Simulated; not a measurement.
# Charge states of C_Mg in MgO

C on a Mg site (C_Mg) in MgO (Fm3̄m), in a supercell of 54 atoms. The total energies were computed with r²SCAN. Formation energies are given with chemical potentials of the pure elements. For Mg that is the Mg-rich limit. Other conditions shift all charge states alike, by an amount that depends on the compounds of C too. The solid line is the lowest formation energy, dotted lines continue each charge state, and the slope is the charge.

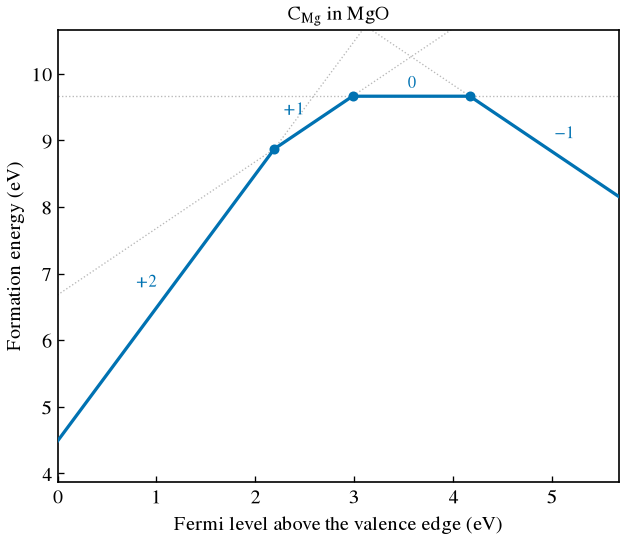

As the Fermi level rises through the gap, the lowest state goes +2 → +1 → 0 → −1. The transition levels are ε(+2/+1) = 2.19 eV, ε(+1/0) = 2.98 eV and ε(0/−1) = 4.17 eV above the valence edge.

Charge states from +2 to −1 were run. Charged states carry corrections for the periodic images and the potential's zero, of up to 0.64 eV. The gap is 5.68 eV in r²SCAN, as a rule still less than the measured one. C is taken from the pure element. If one of its compounds is more stable under these conditions, the defect costs more, by the same amount in every charge state.

Measured cost of this study's runs, whether or not they are used above, all on 4 threads of Arm Neoverse V1, shared host:

| run | level | formula | atoms | charge | k-mesh | cutoff | runs | wall time |
| --- | --- | --- | --- | --- | --- | --- | --- | --- |
| relaxation of atoms | r2SCAN, spin-polarised | Mg26CO27 | 54 | -1 | 1×1×1 | 500 eV | 1 | 11 min |
| relaxation of atoms | r2SCAN | Mg26CO27 | 54 | 0 | 1×1×1 | 500 eV | 1 | 3.2 min |
| relaxation of atoms | r2SCAN, spin-polarised | Mg26CO27 | 54 | +1 | 1×1×1 | 500 eV | 1 | 4.1 min |
| relaxation of atoms | r2SCAN | Mg26CO27 | 54 | +2 | 1×1×1 | 500 eV | 1 | 3.1 min |
| SCF and bands | r2SCAN | MgO | 2 | 0 | 3×3×3 | 500 eV | 1 | 0.96 s |
| SCF and fields at the nuclei, from a saved state | r2SCAN, spin-polarised | Mg26CO27 | 54 | -1 | 2×2×2 | 500 eV | 1 | 3.3 min |
| SCF, from a saved state | r2SCAN | Mg26CO27 | 54 | 0 | 2×2×2 | 500 eV | 4 | 65 to 69 s each |
| SCF and fields at the nuclei, from a saved state | r2SCAN, spin-polarised | Mg26CO27 | 54 | +1 | 2×2×2 | 500 eV | 1 | 2.3 min |
| SCF, from a saved state | r2SCAN | Mg26CO27 | 54 | +2 | 2×2×2 | 500 eV | 1 | 64 s |
| SCF and bands | r2SCAN | MgO | 2 | 0 | 6×6×6 | 500 eV | 1 | 1.1 s |
| place-levels (post-processing) | r2SCAN | Mg26CO27 | 54 | 0 | – | – | 1 | 0.49 s |

Each time is that of one step. Some steps read the files of earlier runs, which need not all be listed here.
